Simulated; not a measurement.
# Bilayer T-PbI2: surface electronic structure

How far below the vacuum do the levels of bilayer T-PbI2 lie, and where along the normal do they sit? Spin–orbit coupling is left out of the bands unless a step names it.

Calculated with an electronic-structure code; DFT, PBEsol, plane-wave PAW, default files, scalar-relativistic.

## Step 1: The starting structure

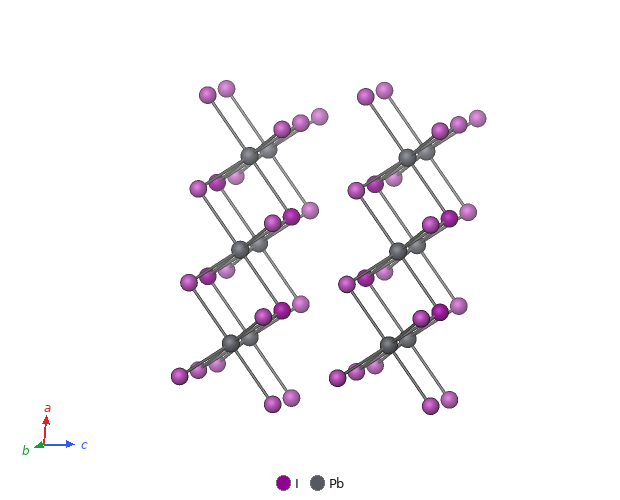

The cell as given, from the side, with the c axis across the page (iodine purple, lead dark grey). 2×1×1 cells are drawn. Some periodic images of atoms are drawn too.

The cell holds 6 atoms: 4 I and 2 Pb. Cell: a = 4.555 Å, b = 4.555 Å, c = 25.675 Å, α = 90.0°, β = 90.0°, γ = 120.0°. It derives from PbI2. How the cell was made: sheets cut from a layered crystal; 2 sheets; fields of 0 to 0.4 V/Å follow. Regions: L1, 1 atom (1 I); L2, 1 atom (1 Pb); L3, 1 atom (1 I); mid, 1 atom (1 I); rest, 2 atoms (1 Pb and 1 I). Vacuum lies along c.

## Step 2: Relaxation

The cut or typed positions aren't at rest, and spectra shift with geometry, so the relaxation comes first. A dispersion term is on, which sets the spacing of the sheets.

Input file input.yaml:

```yaml
crystal:
  lattice:
    - [4.555, 0.0, 0.0]
    - [-2.2775, 3.944745714, 0.0]
    - [0.0, 0.0, 25.67481]
  atoms:
    - { symbol: I, position: [0.333333333, 0.666666667, 0.707884888] }
    - { symbol: Pb, position: [0.0, 0.0, 0.635872476] }
    - { symbol: I, position: [0.666666667, 0.333333333, 0.563860064] }
    - { symbol: I, position: [0.333333333, 0.666666667, 0.436139936] }
    - { symbol: Pb, position: [0.0, 0.0, 0.364127524] }
    - { symbol: I, position: [0.666666667, 0.333333333, 0.292115112] }
kpoints:
  mp_grid: { grid: [6, 6, 1] }
scf:
  occupations: { method: fermi_dirac, width: 0.02 }
  n_extra_bands: 8
hamiltonian:
  xc: pbesol
  pseudopotentials: { kind: paw }
  dispersion: d3bj
output:
  forces: true
  write_potential: true
  volumetric_format: []
relax:
  f_tol: 0.03
  max_steps: 45
```

Run with:

```
$ dft run input.yaml --threads 4 --pin off --max-ram 11264MiB --backend cpu --events-out ev --progress --plain --runs-dir out
```

Numbers of over 12 decimals in the logs are rounded to 6 here.

The program printed:

```text
scf.n_extra_bands = 8 over 48 filled bands (N_el = 96.0): the run solves 56 bands
Engine: dft, aarch64-unknown-linux-gnu
Pseudopotentials: kind: paw
Pseudopotential: I, paw, valence charge 17, recommended cutoff 420 eV (normal), I.paw
Pseudopotential: Pb, paw, valence charge 14, recommended cutoff 420 eV (normal), Pb.paw
Functional definition: PBEsol
  exchange = pbesol_x
  correlation = pbesol_c
Crystal: 6 atoms, lattice volume = 461.333 Å³
Basis set: ecut = 420 eV, 9043 PW (Γ), exchange–correlation on 64×64×360 points (8 copies of the dense FFT grid, shifted against one another)
Bands: 56, of which v1, the nominal top of the filled ones, is band 48 counted from 1 (47 counted from 0)
Symmetry: 12 space group operations
Space group: P-3m1 (ITA 164), of the structure as read, at distance tolerance 7.7e-5 Å
k-points: 7 of 36
Non-local potential: I, projectors of the file, l = 0: 2, l = 1: 2, l = 2: 2, l = 3: 2
Non-local potential: Pb, projectors of the file, l = 0: 2, l = 1: 2, l = 2: 2, l = 3: 2
PAW form: soft (Blöchl's): semilocal exchange-correlation on the pseudo side does not see the compensation charge
PAW frozen core: I, regenerated for the run's functional, and the local potential with it (the file was generated under x = pbe(κ = 0.804, μ = 0.219515), c = pbe(β = 0.066725))
PAW frozen core: Pb, regenerated for the run's functional, and the local potential with it (the file was generated under x = pbe(κ = 0.804, μ = 0.219515), c = pbe(β = 0.066725))
PAW one-centre angular grid: I, 590 points (default); XC on 64 Gauss nodes
PAW one-centre angular grid: Pb, 590 points (default); XC on 64 Gauss nodes
Initial density: superposition of atomic densities (neutral atoms: chi_scale 0, normalization atom), corrected by the library's trained network
Initial wavefunctions: pseudopotential atomic-orbital guess
Functional: x = pbesol(κ = 0.804, μ = 0.123457), c = pbesol(β = 0.046)
SCF iter   1: F=—  HF=-53244.165930 eV  |F-HF|=—  |Δ(HF+E_count)|=         —  Δρ=1.51e-3  dr2=3.35e-2  ethr=1.77e-3  ⟨swp⟩=11.9  Hψ=1947  notcnv=0
preconditioner: auto → Resta (q_TF=auto, 2.100 Å⁻¹)  ε∞=2.0  [insulator: Δε(μ)=2.304 eV  Ē_g=12.725 eV  σ=0.020 eV  W_gap=1.00  n_scr=82 (ndim 8)  ℏωp=12.9 eV  f_vac=0.475  D(μ)=0.00/eV (n_scr^D=0)  ε∞_Penn≈2.0  vacuum switching on, ρ_ref=1.2e-2 e/Å³]
SCF iter   2: F=—  HF=-53244.160800 eV  |F-HF|=—  |Δ(HF+E_count)|=   5.13e-3  Δρ=9.51e-4  dr2=1.37e-2  ethr=3.49e-5  ⟨swp⟩=3.9  Hψ=653  notcnv=0  defer=14
SCF iter   3: F=—  HF=-53244.160354 eV  |F-HF|=—  |Δ(HF+E_count)|=   4.46e-4  Δρ=5.23e-4  dr2=5.94e-3  ethr=1.43e-5  ⟨swp⟩=3.0  Hψ=523  notcnv=0  defer=14
SCF iter   4: F=—  HF=-53244.160006 eV  |F-HF|=—  |Δ(HF+E_count)|=   3.48e-4  Δρ=2.28e-4  dr2=3.22e-4  ethr=6.18e-6  ⟨swp⟩=2.0  Hψ=429  notcnv=0  defer=14
SCF iter   5: F=—  HF=-53244.160162 eV  |F-HF|=—  |Δ(HF+E_count)|=   1.56e-4  Δρ=7.21e-5  dr2=2.58e-5  ethr=3.36e-7  ⟨swp⟩=2.0  Hψ=462  notcnv=0  defer=14
SCF iter   6: F=-53244.160189 eV  HF=-53244.160189 eV  |F-HF|=7.84e-7  |Δ(HF+E_count)|=   2.64e-5  Δρ=1.13e-5  dr2=9.09e-7  ethr=2.34e-8  ⟨swp⟩=11.0  Hψ=3444  notcnv=0
SCF 1 converged in 6 iterations: F = -53244.160189 eV  dr2 = 9.09e-7
  greatest PAW one-centre occupation: 0.999 electrons in one spin orbital (limit 2), on the I atom at site 3 (counted from 0), in its partial waves of l = 2
relax step   1: F+E_penalty+E_count = -53244.16018942 eV  Δ(F+E_penalty+E_count) = +0.000e0 eV  max|allowed force component| = 4.862e-2 eV/Å  Δτ_max = 0.0000 Å  (6 SCF iters, dr2 threshold 2.25e-5 eV, accepted)
Initial density: handed on by an earlier stage of this run
Initial wavefunctions: those handed on with the density
iter 1 solved again at ethr=4.94e-5 eV; its pass at ethr=3.10e-3 eV (dr2=4.74e-2 eV) is discarded
SCF iter   1: F=—  HF=-53244.185000 eV  |F-HF|=—  |Δ(HF+E_count)|=         —  Δρ=4.08e-3  dr2=4.67e-2  ethr=4.94e-5  ⟨swp⟩=2.1  Hψ=1662  notcnv=0  defer=13
preconditioner: auto → Resta (q_TF=auto, 2.100 Å⁻¹)  ε∞=2.0  [insulator: Δε(μ)=2.205 eV  Ē_g=12.740 eV  σ=0.020 eV  W_gap=1.00  n_scr=82 (ndim 8)  ℏωp=12.9 eV  f_vac=0.487  D(μ)=0.00/eV (n_scr^D=0)  ε∞_Penn≈2.0  vacuum switching on, ρ_ref=1.2e-2 e/Å³]
SCF iter   2: F=—  HF=-53244.182342 eV  |F-HF|=—  |Δ(HF+E_count)|=   2.66e-3  Δρ=2.12e-3  dr2=1.24e-2  ethr=4.87e-5  ⟨swp⟩=3.0  Hψ=647  notcnv=0  defer=13
SCF iter   3: F=—  HF=-53244.185976 eV  |F-HF|=—  |Δ(HF+E_count)|=   3.63e-3  Δρ=6.78e-4  dr2=1.59e-2  ethr=1.29e-5  ⟨swp⟩=3.1  Hψ=542  notcnv=0  defer=13
SCF iter   4: F=—  HF=-53244.184501 eV  |F-HF|=—  |Δ(HF+E_count)|=   1.48e-3  Δρ=3.35e-4  dr2=1.19e-3  ethr=1.29e-5  ⟨swp⟩=3.0  Hψ=516  notcnv=0  defer=13
SCF iter   5: F=—  HF=-53244.184510 eV  |F-HF|=—  |Δ(HF+E_count)|=   9.14e-6  Δρ=8.02e-5  dr2=3.64e-5  ethr=1.24e-6  ⟨swp⟩=1.9  Hψ=417  notcnv=0  defer=13
SCF iter   6: F=—  HF=-53244.184632 eV  |F-HF|=—  |Δ(HF+E_count)|=   1.22e-4  Δρ=2.48e-5  dr2=2.91e-6  ethr=3.79e-8  ⟨swp⟩=2.0  Hψ=512  notcnv=0  defer=13
SCF iter   7: F=—  HF=-53244.184633 eV  |F-HF|=—  |Δ(HF+E_count)|=   9.93e-7  Δρ=6.37e-6  dr2=1.10e-7  ethr=3.04e-9  ⟨swp⟩=2.0  Hψ=575  notcnv=0  defer=13
SCF iter   8: F=-53244.184633 eV  HF=-53244.184633 eV  |F-HF|=6.33e-9  |Δ(HF+E_count)|=   1.91e-7  Δρ=1.43e-6  dr2=8.08e-9  ethr=1.04e-10  ⟨swp⟩=9.4  Hψ=2591  notcnv=0
SCF 2 converged in 8 iterations: F = -53244.184633 eV  dr2 = 8.08e-9
relax step   2: F+E_penalty+E_count = -53244.18463343 eV  Δ(F+E_penalty+E_count) = -2.444e-2 eV  max|allowed force component| = 8.198e-2 eV/Å  Δτ_max = 0.1928 Å  (8 SCF iters, accepted)
SCF iter   1: F=—  HF=-53244.186510 eV  |F-HF|=—  |Δ(HF+E_count)|=         —  Δρ=4.71e-4  dr2=2.35e-3  ethr=5.54e-6  ⟨swp⟩=5.3  Hψ=1027  notcnv=0  defer=13
preconditioner: auto → Resta (q_TF=auto, 2.100 Å⁻¹)  ε∞=2.0  [insulator: Δε(μ)=2.207 eV  Ē_g=12.774 eV  σ=0.020 eV  W_gap=1.00  n_scr=82 (ndim 8)  ℏωp=12.9 eV  f_vac=0.488  D(μ)=0.00/eV (n_scr^D=0)  ε∞_Penn≈2.0  vacuum switching on, ρ_ref=1.2e-2 e/Å³]
SCF iter   2: F=—  HF=-53244.186183 eV  |F-HF|=—  |Δ(HF+E_count)|=   3.27e-4  Δρ=2.86e-4  dr2=1.08e-3  ethr=2.45e-6  ⟨swp⟩=2.9  Hψ=585  notcnv=0  defer=13
SCF iter   3: F=—  HF=-53244.186076 eV  |F-HF|=—  |Δ(HF+E_count)|=   1.07e-4  Δρ=1.58e-4  dr2=2.23e-4  ethr=1.13e-6  ⟨swp⟩=2.0  Hψ=441  notcnv=0  defer=13
SCF iter   4: F=—  HF=-53244.186055 eV  |F-HF|=—  |Δ(HF+E_count)|=   2.09e-5  Δρ=8.31e-5  dr2=2.53e-5  ethr=2.32e-7  ⟨swp⟩=1.7  Hψ=398  notcnv=0  defer=13
SCF iter   5: F=—  HF=-53244.186177 eV  |F-HF|=—  |Δ(HF+E_count)|=   1.22e-4  Δρ=1.97e-5  dr2=1.63e-6  ethr=2.63e-8  ⟨swp⟩=2.0  Hψ=458  notcnv=0  defer=13
SCF iter   6: F=-53244.186177 eV  HF=-53244.186177 eV  |F-HF|=6.75e-8  |Δ(HF+E_count)|=   5.60e-7  Δρ=3.94e-6  dr2=6.86e-8  ethr=1.04e-10  ⟨swp⟩=8.0  Hψ=2853  notcnv=0
SCF 3 converged in 6 iterations: F = -53244.186177 eV  dr2 = 6.86e-8
relax step   3: F+E_penalty+E_count = -53244.18617735 eV  Δ(F+E_penalty+E_count) = -1.544e-3 eV  max|allowed force component| = 3.285e-2 eV/Å  Δτ_max = 0.0283 Å  (6 SCF iters, accepted)
SCF iter   1: F=—  HF=-53244.186538 eV  |F-HF|=—  |Δ(HF+E_count)|=         —  Δρ=2.39e-4  dr2=4.64e-4  ethr=6.67e-6  ⟨swp⟩=4.1  Hψ=872  notcnv=0  defer=13
preconditioner: auto → Resta (q_TF=auto, 2.100 Å⁻¹)  ε∞=2.0  [insulator: Δε(μ)=2.222 eV  Ē_g=12.759 eV  σ=0.020 eV  W_gap=1.00  n_scr=82 (ndim 8)  ℏωp=12.9 eV  f_vac=0.487  D(μ)=0.00/eV (n_scr^D=0)  ε∞_Penn≈2.0  vacuum switching on, ρ_ref=1.2e-2 e/Å³]
SCF iter   2: F=—  HF=-53244.186489 eV  |F-HF|=—  |Δ(HF+E_count)|=   4.94e-5  Δρ=1.52e-4  dr2=2.60e-4  ethr=4.83e-7  ⟨swp⟩=2.0  Hψ=651  notcnv=0  defer=13
SCF iter   3: F=—  HF=-53244.186466 eV  |F-HF|=—  |Δ(HF+E_count)|=   2.30e-5  Δρ=8.37e-5  dr2=5.28e-5  ethr=2.71e-7  ⟨swp⟩=2.0  Hψ=441  notcnv=0  defer=13
SCF iter   4: F=—  HF=-53244.186581 eV  |F-HF|=—  |Δ(HF+E_count)|=   1.16e-4  Δρ=4.16e-5  dr2=6.90e-6  ethr=5.50e-8  ⟨swp⟩=1.7  Hψ=393  notcnv=0  defer=13
SCF iter   5: F=—  HF=-53244.186582 eV  |F-HF|=—  |Δ(HF+E_count)|=   4.34e-7  Δρ=9.46e-6  dr2=4.04e-7  ethr=7.19e-9  ⟨swp⟩=2.0  Hψ=444  notcnv=0  defer=13
SCF iter   6: F=-53244.186582 eV  HF=-53244.186582 eV  |F-HF|=1.95e-8  |Δ(HF+E_count)|=   1.66e-7  Δρ=2.12e-6  dr2=1.61e-8  ethr=1.04e-10  ⟨swp⟩=10.0  Hψ=2646  notcnv=0
SCF 4 converged in 6 iterations: F = -53244.186582 eV  dr2 = 1.61e-8
relax step   4: F+E_penalty+E_count = -53244.18658204 eV  Δ(F+E_penalty+E_count) = -4.047e-4 eV  max|allowed force component| = 4.384e-4 eV/Å  Δτ_max = 0.0147 Å  (6 SCF iters, accepted)
NSCF: frozen V_eff on 7 k-points
the band table was solved once a step of the walk had ended and its energy, with any forces and stress, was formed, with the checks that follow a solve (2110 applications of the Hamiltonian). They found nothing against the state; the energy, forces and stress were not computed again (output.eigenvalues in the input reference)
WARN: The output density's exchange-correlation potential varies sharply where the density is thin. Do not read a vacuum level from v_tot or v_xc, or from such a field of the output density. On a cell that repeats whose density bears no net charge and no dipole along the vacuum's axis use v_es (v_loc + v_h of the components); under efield.dipole_correction with no amplitude use v_es + v_field, which holds any externa [...]
SCF converged after 6 iterations
Free energy (F): -53244.186582 eV
Harris-Foulkes:  -53244.186582 eV  (|F-HF|=1.95e-8)
Internal energy: -53244.186582 eV  (E = F + TS)
E sigma→0 (E₀):  -53244.186582 eV
Fermi energy:    0.980276 eV
--- Per-component energies (eV) ---
  E_band       = -2240.423790
  E_kinetic    = 1330.321456
  E_local      = -61210.206167  (includes V_loc(G=0)·N_el)
  E_nonlocal   = 348.011367
  E_hartree    = 30198.772702
  E_xc         = -946.679675
  E_vxc        = -778.526482  (∫ρ·V_xc dr)
  E_paw        = -39451.079448  (= ΣΔE_a)
  E_vpaw       = -2327.567294  (= ΣTr[D̂ρ^β])
  E_aug_tail   = 0.000078  (compensation charges beyond the density's cutoff)
  E_ewald      = 16486.435738
  E_disp       = -1.535433  (pairwise vdW)
  E_core_change = 1.772801  (= ΣΔE_core)
  E_smearing   = -0.000000  (= −TS)
  E_closure    = 0.000000  (closes the sum)
  Σ components = -53244.186582   (vs F -53244.186582, Δ=0.00e0)
--- Forces (eV/Å), atoms counted from 1 ---
  atom   1  I     -0.00000000    -0.00000000    -0.00040345
  atom   2  Pb     0.00000000     0.00000000     0.00043843
  atom   3  I      0.00000000     0.00000000    -0.00007994
  atom   4  I      0.00000000    -0.00000000     0.00007994
  atom   5  Pb     0.00000000     0.00000000    -0.00043843
  atom   6  I      0.00000000     0.00000000     0.00040345
  max |Σ_I F_I| component: 0.00e0 eV/Å
--- Band table (eV; the first three rows and the last of 7) ---
  k-point 0: bands = [... 44 lower, -0.8714, -0.8422, -0.8422, -0.1344, 2.0842, 2.2497, 3.0789, 3.0789, ... 4 higher]
  k-point 1: bands = [... 44 lower, -0.8063, -0.7820, -0.3660, -0.1867, 2.5936, 2.8182, 3.2052, 3.3322, ... 4 higher]
  k-point 2: bands = [... 44 lower, -1.0908, -0.8268, -0.6523, -0.3856, 2.7968, 3.1043, 3.6415, 3.8320, ... 4 higher]
  k-point 6: bands = [... 44 lower, -0.9160, -0.9160, -0.6555, -0.1745, 3.4936, 3.4936, 4.0855, 4.0855, ... 4 higher]
--- Relaxed structure (4 steps of the walk, 4 accepted, 0 SCFs on fresh bases) ---
  F+E_penalty+E_count = -53244.18658204 eV   max|allowed force component| = 4.384e-4 eV/Å
  atoms:
    - { symbol: I, position: [0.333333, 0.666667, 0.699844] }
    - { symbol: Pb, position: [-5.4381641711199825e-18, 0, 0.628347] }
    - { symbol: I, position: [0.666667, 0.333333, 0.557180] }
    - { symbol: I, position: [0.333333, 0.666667, 0.442820] }
    - { symbol: Pb, position: [5.4381641711199825e-18, 0, 0.371653] }
    - { symbol: I, position: [0.666667, 0.333333, 0.300156] }
```

Wall time 10 s (4 threads of Arm Neoverse V1, shared host); peak memory 0.98 GiB; 39 s of CPU time.

Relaxation path:

| step | energy less that of the first step (eV) | largest force component (eV/Å) |
| --- | --- | --- |
| 1 | 0.0000 | 0.0486 |
| 2 | -0.0244 | 0.0820 |
| 3 | -0.0260 | 0.0328 |
| 4 | -0.0264 | 0.0004 |

Forces are held to the 12 operations that the run works with; a distortion that breaks them can't arise in this run.

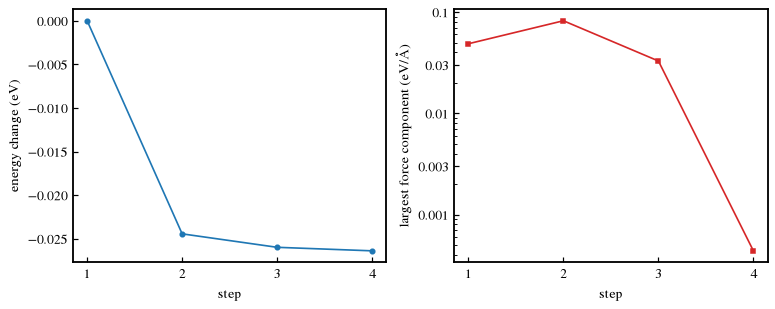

Energy and largest force along the relaxation.

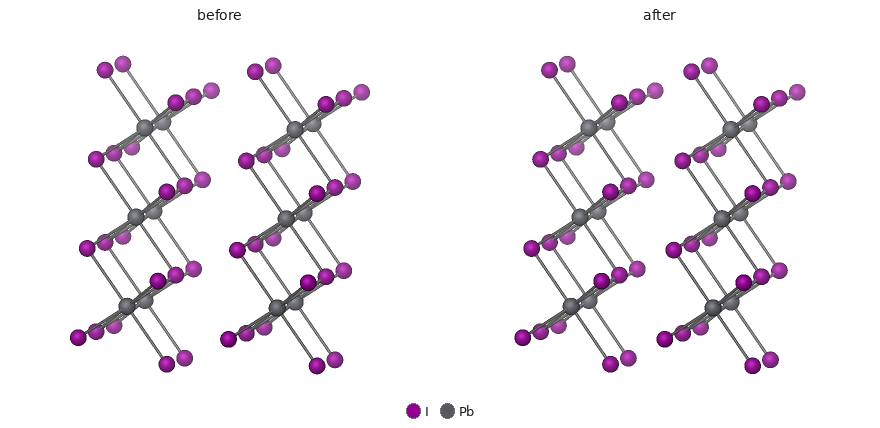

Before and after, at one scale.

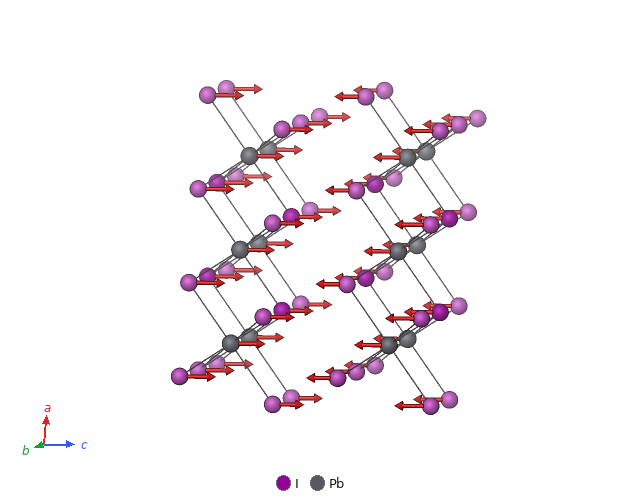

Displacements in the relaxation, exaggerated; the longest in the cell stands for 0.21 Å. 2×1×1 cells are drawn. Some periodic images of atoms are drawn too.

The atoms that moved most (Å):

| atom | dx | dy | dz | length |
| --- | --- | --- | --- | --- |
| I6 | 0.000 | 0.000 | 0.206 | 0.206 |
| I1 | 0.000 | 0.000 | -0.206 | 0.206 |
| Pb5 | 0.000 | 0.000 | 0.193 | 0.193 |
| Pb2 | 0.000 | 0.000 | -0.193 | 0.193 |
| I3 | 0.000 | 0.000 | -0.171 | 0.171 |
| I4 | 0.000 | 0.000 | 0.171 | 0.171 |

The relaxed structure:

```xyz
6
Lattice="4.5550 0.0000 0.0000 -2.2775 3.9447 0.0000 0.0000 0.0000 25.6748" Properties=species:S:1:pos:R:3
I     0.0000    2.6298   17.9684
Pb    0.0000    0.0000   16.1327
I     2.2775    1.3149   14.3055
I     0.0000    2.6298   11.3693
Pb    0.0000    0.0000    9.5421
I     2.2775    1.3149    7.7065
```

This step gave:

```yaml
free_energy: -53244.1866 eV
fermi_energy: 0.9803 eV
symmetry_operations: 12
gap_on_the_k_mesh: 2.219 eV
ionisation_potential_upper_face: 6.204 eV
upper_vacuum_level_less_the_lowest_empty_level_kohn_sham_affinity: 3.985 eV
ionisation_potential_lower_face: 6.204 eV
```

The relaxation ends 4.4 meV an atom lower, with a largest force component of 4.4e-4 eV/Å.

[end of part 1 of 3]

[Logs are printed without paths, hosts, clocks, repeated set-up lines and the standing remarks that a program may print on its own settings, such as how far it seeks lower states.]

[Hosts, paths, dates, database ids (printed as entryN), source tags and the programs' standing remarks are cut or masked in the printed files.]

[Maps of the electrostatic potential energy from the program leave out the sawtooth potential of an applied field or a dipole correction, so their vacuum need not be flat; work functions include it.]
